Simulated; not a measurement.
# C: two normal modes frozen in

A grid of calculations on C (P-3m1, No. 164; 4 atoms in the cell), to see where the energy is lowest and how it rises around there.

Program: an electronic-structure code. Level of theory: DFT PBE, scalar-relativistic, plane waves, PAW. These are calculated values, not measurements.

2 further runs of the same task are left out: 2 set aside as unsound or not needed. Runs told in other sessions of the task aren't counted.

## (1) Starting point

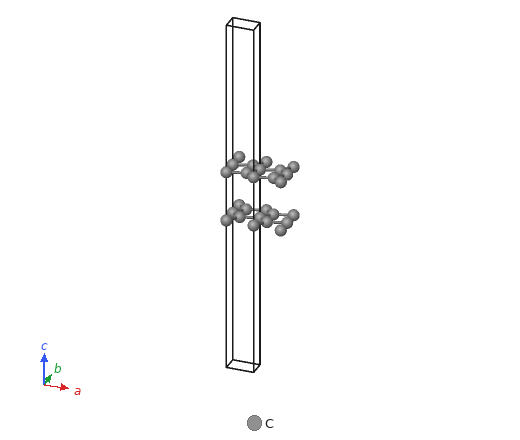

Start, viewed slightly off an axis; carbon grey. 2×2×1 cells are drawn. Atoms on the faces are drawn again on the opposite ones.

Coordinates:

```xyz
4
Lattice="2.4562 0.0000 0.0000 -1.2281 2.1272 0.0000 0.0000 0.0000 24.1340" Properties=species:S:1:pos:R:3 pbc="T T T"
C     0.0000    0.0000   13.7677
C     0.0000    0.0000   10.3663
C     0.0000    1.4181   10.3661
C     1.2281    0.7091   13.7678
```

Source of the structure: the Materials Project (structure only).

## (2) Probe: one point at the start

File input.yaml:

```yaml
crystal:
  lattice:
    - [2.456227506, 0.0, 0.0]
    - [-1.228113753, 2.1271554177, 0.0]
    - [0.0, 0.0, 24.1339601687]
  atoms:
    - { symbol: C, position: [0.0, 0.0, 0.57046877] }
    - { symbol: C, position: [0.0, 0.0, 0.42953123] }
    - { symbol: C, position: [0.33333333, 0.66666667, 0.42952456] }
    - { symbol: C, position: [0.66666667, 0.33333333, 0.57047544] }
basis:
  ecutwfc: 520.0
kpoints:
  mp_grid: { grid: [9, 9, 1] }
hamiltonian:
  xc: pbe
  pseudopotentials: { kind: paw, paw: { folder: soft_1 } }
scf:
  occupations: { method: gaussian, width: 0.1 }
output:
  forces: true
  stress: true
  eigenvalues: true
```

Launch:

```bash
> dft run input.yaml --threads 2 --pin off --max-ram 4096MiB --backend cpu --events-out ev --progress --plain --runs-dir out
```

Log (excerpt; [...] marks lines left out):

```text
[...]
SCF converged after 9 iterations
an eigenvalue changed by more than its tolerance at an iteration that met the thresholds in force, so the SCF went on 2 times, its first undamped step at iteration 8: the last check found none over its tolerance
Free energy (F): -1003.730117 eV
[...]
E sigma→0 (E₀):  -1003.728724 eV
Entropy (-TS):   -0.002786 eV (-0.697 meV/atom)
Fermi energy:    -1.087249 eV
[...]
--- Forces (eV/Å), atoms counted from 1 ---
  atom   1  C     -0.00000000     0.00000000     0.02538369
  atom   2  C      0.00000000    -0.00000000    -0.02538369
  atom   3  C      0.00000000     0.00000000    -0.05587987
  atom   4  C      0.00000000    -0.00000000     0.05587987
[...]
--- Stress (GPa, compression-positive) ---
        1.467606      -0.000000      -0.000000
       -0.000000       1.467606       0.000000
       -0.000000       0.000000       0.351485
  P = ⅓ Tr σ = 1.0956 GPa (10.956 kbar)
--- Band table (eV; the first three rows and the last of 12) ---
  k-point 0: bands = ["-20.7625", "-20.6280", "-9.2208", "-8.3170", "-4.1135", "-4.1135", "-4.1057", "-4.1057", "2.3014", "2.6690", "3.3219", "3.9854"]
[...]
```

It took 2.7 s on 2 threads of Arm Neoverse N1, shared host; peak memory 0.35 GiB.

The probe gives pressure 1.1 GPa, largest force 0.06 eV/Å, gap on this mesh none (metal). The gap decides the next run's mesh: 21×21×2 points.

(Continued in part 2 of 4.)
